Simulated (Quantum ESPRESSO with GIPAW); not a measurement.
# ¹³C MAS NMR of Al₄C₃ from first principles

Al₄C₃ (space group R3̄m, No. 166). GIPAW with PBEsol, as programmed for Quantum ESPRESSO, gave the shielding tensors, after the atoms had been relaxed in the given cell. A straight line, fitted to 5 measured shifts of other solids with a scatter of 0.8 ppm, turns shielding into shift; the zero is tetramethylsilane. The spectrum is drawn from the tensors for spinning at 8 kHz in 9.4 T, with lines 0.80 ppm wide; couplings between nuclei are left out.

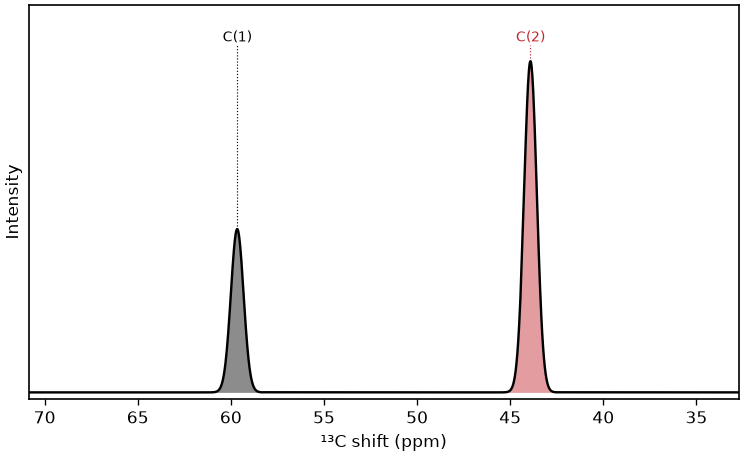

| site | neighbours | atoms in the computed cell | shift (ppm) |
| --- | --- | --- | --- |
| C(1) | six Al at 2.16 Å | 1 | 59.7 |
| C(2) | five Al at 1.92 to 2.17 Å | 2 | 43.9 |

Each line's area counts the atoms of its site, here 1 : 2 from left to right. C(2) is the most shielded site and therefore stands farthest to the right.

Measured cost of this study's runs, whether or not they are used above (PBEsol, Al4C3, 7 atoms, k-mesh 10×10×10, cutoff 55 Ry), all on 4 MPI ranks of Arm Neoverse V1, shared host:

| program | run | wall time |
| --- | --- | --- |
| Quantum ESPRESSO's pw.x | SCF | 7.1 min |
| Quantum ESPRESSO's gipaw.x | NMR shieldings | 53 min |

Each time is that of one step. Some steps read the files of earlier runs, which need not all be listed here.

[This study's Quantum ESPRESSO runs used a patched development version (8.0dev).]
